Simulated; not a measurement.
# Single-point calculation of LiAg

- system: LiAg (Pm-3m, 2 atoms in the cell)
- method: DFT PBE, scalar-relativistic, plane waves, PAW, no spin polarisation

The structure derives from an entry of the Crystallography Open Database. It belongs to a series of runs on one base structure; here: states of the whole zone by energy, transport at constant relaxation time. Figures and captions count atoms from 1; the log counts them from 0 in places.

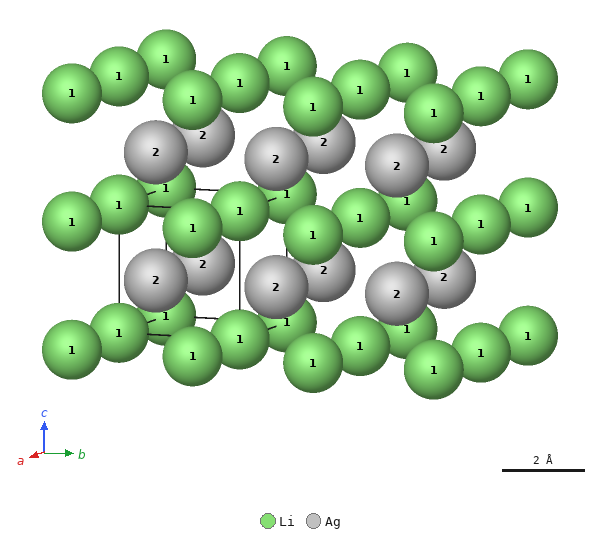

Fig. 1: The structure as given in the input (spheres-only view of the cell of the calculation, repeated 2 × 3 × 2, seen slightly off an axis; atoms are numbered from 1 in the order of the input). An atom can appear more than once, as a periodic image.

## Input
```yaml
crystal:
  lattice:
    - [3.1680014072, 0.0, 0.0]
    - [0.0, 3.1680014072, 0.0]
    - [0.0, 0.0, 3.1680014072]
  atoms:
    - { symbol: Li, position: [0.0, 0.0, 0.0] }
    - { symbol: Ag, position: [0.5, 0.5, 0.5] }
basis:
  ecutwfc: 420
  ecutrho_ratio: 4
kpoints:
  mp_grid: { grid: [10, 10, 10] }
hamiltonian:
  xc: pbe
scf:
  occupations: { method: gaussian, width: 0.05 }
output:
  forces: true
  stress: true
  eigenvalues: true
  states_by_energy: { minimum_broadening: 0.025 }
```

Machine: 4 threads of Intel Xeon (Granite Rapids), 32 GiB of memory available, shared host.

Run as:
```bash
dft run input.yaml --threads 4 --pin off --max-ram 9216MiB --backend cpu --events-out ev --progress --plain --runs-dir out
```

## The program's output
```
Engine: dft, x86_64-unknown-linux-gnu
Pseudopotentials: kind: paw
Pseudopotential: Li, paw, valence charge 3, recommended cutoff 420 eV (normal), Li.paw
Pseudopotential: Ag, paw, valence charge 19, recommended cutoff 420 eV (normal), Ag.paw
Functional definition: PBE
  parameter kappa = 0.804
  parameter beta = 0.06672455060314922
  exchange = pbe_x(kappa = kappa, mu = beta*pi^2/3)
  correlation = pbe_c(beta = beta)
Crystal: 2 atoms, lattice volume = 31.795 Å³
Basis set: ecut = 420 eV, 619 PW (Γ), exchange–correlation on 48×48×48 points (8 copies of the dense FFT grid, shifted against one another)
Bands: 15, of which v1, the nominal top of the filled ones, is band 11 counted from 1 (10 counted from 0)
Symmetry: 48 space group operations
Space group: Pm-3m (ITA 221), of the structure as read, at distance tolerance 3.2e-5 Å
k-points: 56 of 1000
Non-local potential: Li, projectors of the file, l = 0: 3, l = 1: 2, l = 2: 1
Non-local potential: Ag, projectors of the file, l = 0: 3, l = 1: 2, l = 2: 2, l = 3: 1
PAW form: soft (Blöchl's): semilocal exchange-correlation on the pseudo side does not see the compensation charge
PAW one-centre angular grid: Li, 110 points (default); XC on 64 Gauss nodes
PAW one-centre angular grid: Ag, 590 points (default); XC on 64 Gauss nodes
Initial density: superposition of atomic densities (neutral atoms: chi_scale 0, normalization atom), corrected by the library's trained network
Initial wavefunctions: pseudopotential atomic-orbital guess
Functional: x = pbe(κ = 0.804, μ = 0.2195149727645171), c = pbe(β = 0.06672455060314922)
SCF iter   1: F=—  HF=-7795.697432 eV  |F-HF|=—  |Δ(HF+E_count)|=         —  Δρ=7.00e-4  dr2=1.85e-4  ethr=1.77e-3  ⟨swp⟩=5.0  Hψ=3843  notcnv=0
preconditioner: auto → none  [metal: Δε(μ)=0.021 eV  Ē_g=10.783 eV  σ=0.050 eV  W_gap=0.23  n_scr=6 (ndim 8)  ℏωp=22.8 eV  f_vac=0.000  D(μ)=0.59/eV (n_scr^D=0)  sad-step TF]
SCF iter   2: F=—  HF=-7795.697608 eV  |F-HF|=—  |Δ(HF+E_count)|=   1.76e-4  Δρ=4.50e-4  dr2=8.70e-5  ethr=8.42e-7  ⟨swp⟩=2.2  Hψ=1755  notcnv=0
SCF iter   3: F=—  HF=-7795.697605 eV  |F-HF|=—  |Δ(HF+E_count)|=   3.71e-6  Δρ=2.75e-4  dr2=2.61e-5  ethr=3.96e-7  ⟨swp⟩=2.5  Hψ=1359  notcnv=0
SCF iter   4: F=—  HF=-7795.697597 eV  |F-HF|=—  |Δ(HF+E_count)|=   7.07e-6  Δρ=9.64e-5  dr2=2.00e-6  ethr=1.19e-7  ⟨swp⟩=2.0  Hψ=1173  notcnv=0
SCF iter   5: F=—  HF=-7795.697597 eV  |F-HF|=—  |Δ(HF+E_count)|=   1.39e-7  Δρ=2.95e-5  dr2=2.59e-7  ethr=9.08e-9  ⟨swp⟩=2.1  Hψ=1393  notcnv=0
SCF iter   6: F=-7795.697597 eV  HF=-7795.697597 eV  |F-HF|=3.64e-9  |Δ(HF+E_count)|=   4.08e-8  Δρ=3.96e-6  dr2=5.72e-9  ethr=4.55e-10  ⟨swp⟩=4.3  Hψ=2625  notcnv=0
SCF 1 converged in 6 iterations: F = -7795.697597 eV  dr2 = 5.72e-9
  greatest PAW one-centre occupation: 1.000 electrons in one spin orbital (limit 2), on the Ag atom at site 1 (counted from 0), in its partial waves of l = 0
```

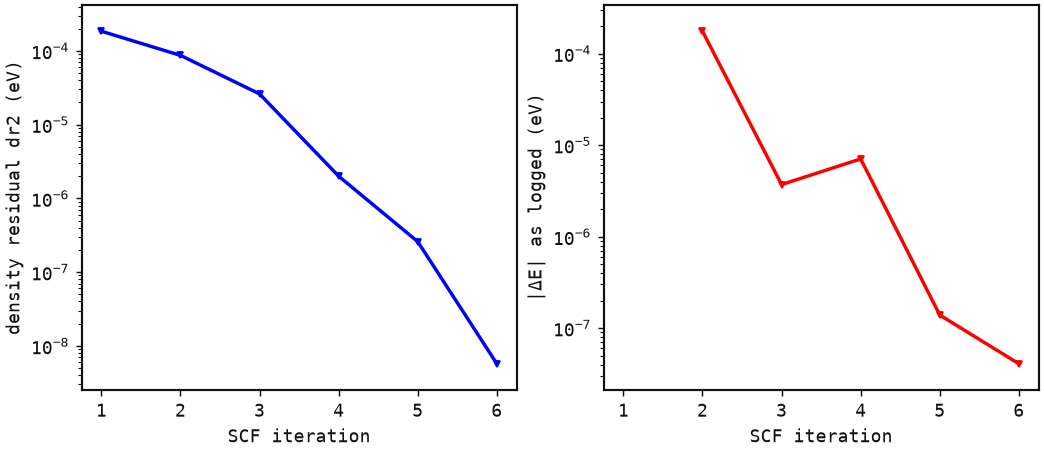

Fig. 2: Convergence of the self-consistent field: density residual dr2 and size of the energy change against the SCF iteration. The residual falls at every step.

```
NSCF: frozen V_eff on 8 k-points
SCF converged after 6 iterations
Free energy (F): -7795.697597 eV
Harris-Foulkes:  -7795.697597 eV  (|F-HF|=3.64e-9)
Internal energy: -7795.696858 eV  (E = F + TS)
E sigma→0 (E₀):  -7795.697227 eV
Entropy (-TS):   -0.000740 eV (-0.370 meV/atom)
Fermi energy:    10.370152 eV
--- Per-component energies (eV) ---
  E_band       = -434.453243
  E_kinetic    = 549.767667
  E_local      = -3001.412458  (includes V_loc(G=0)·N_el)
  E_nonlocal   = 46.030980
  E_hartree    = 1322.094149
  E_xc         = -195.778223
  E_vxc        = -248.907559  (∫ρ·V_xc dr)
  E_paw        = -3922.780733  (= ΣΔE_a)
  E_vpaw       = -424.115136  (= ΣTr[D̂ρ^β])
  E_aug_tail   = 0.000317  (compensation charges beyond the density's cutoff)
  E_ewald      = -2593.618556
  E_smearing   = -0.000740  (= −TS)
  E_closure    = -0.000000  (closes the sum)
  Σ components = -7795.697597   (vs F -7795.697597, Δ=0.00e0)
--- Forces (eV/Å), atoms counted from 1 ---
  atom   1  Li    -0.00000000     0.00000000     0.00000000
  atom   2  Ag     0.00000000    -0.00000000    -0.00000000
  max |Σ_I F_I| component: 1.76e-28 eV/Å
--- Stress (GPa, compression-positive) ---
        0.057944       0.000000       0.000000
        0.000000       0.057944       0.000000
        0.000000       0.000000       0.057944
  P = ⅓ Tr σ = 0.0579 GPa (0.579 kbar)
--- Band table (eV; the first three rows and the last of 56) ---
  k-point 0: bands = ["-81.8805", "-45.3353", "-45.3353", "-45.3353", "-35.5609", "4.1538", "4.9305", "4.9305", "6.3175", "6.3175", "6.3175", "17.0787", "17.0787", "17.0787", "21.7904"]
  k-point 1: bands = ["-81.8804", "-45.3380", "-45.3351", "-45.3351", "-35.5604", "4.2844", "4.9467", "5.0055", "6.2631", "6.2631", "6.3221", "16.0868", "17.3035", "17.3035", "21.7825"]
  k-point 2: bands = ["-81.8800", "-45.3450", "-45.3346", "-45.3346", "-35.5591", "4.5533", "4.9896", "5.3391", "6.1255", "6.1255", "6.3341", "14.2252", "17.9530", "17.9530", "21.7594"]
  k-point 55: bands = ["-81.8764", "-45.3584", "-45.3584", "-45.3584", "-35.5472", "4.9252", "4.9252", "4.9252", "6.8076", "6.8076", "14.5941", "14.5941", "14.5941", "16.4752", "16.4752"]
```

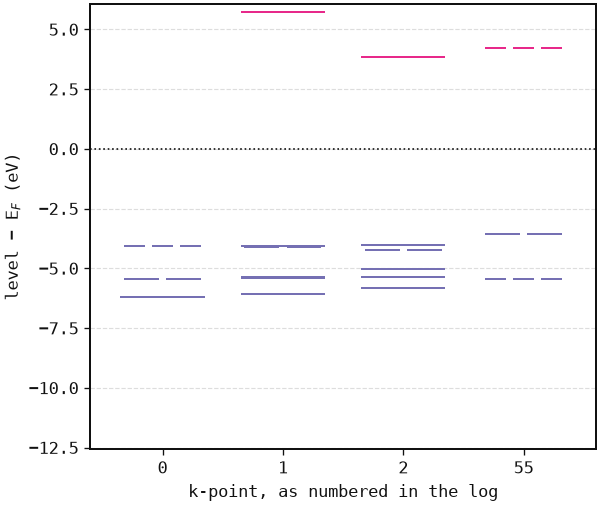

Fig. 3: Kohn–Sham levels near the Fermi level (dotted) at the few k-points that the log prints; levels within 0.02 eV of each other stand side by side. The system is metallic on the full mesh.

## Summary

| quantity | value |
| --- | --- |
| outcome | converged |
| space group (tolerance 0.01 Å) | Pm-3m (221) |
| electrons treated | 22 |
| free energy | −7795.6976 eV |
| Fermi energy | 10.370 eV |
| gap on the k-point mesh | none (metallic) |
| pressure | 0.06 GPa |
| largest force (length of the vector) | under 0.001 eV/Å |
| wall time | 4.4 s (CPU time 16 s) |
| peak memory | 0.64 GiB |
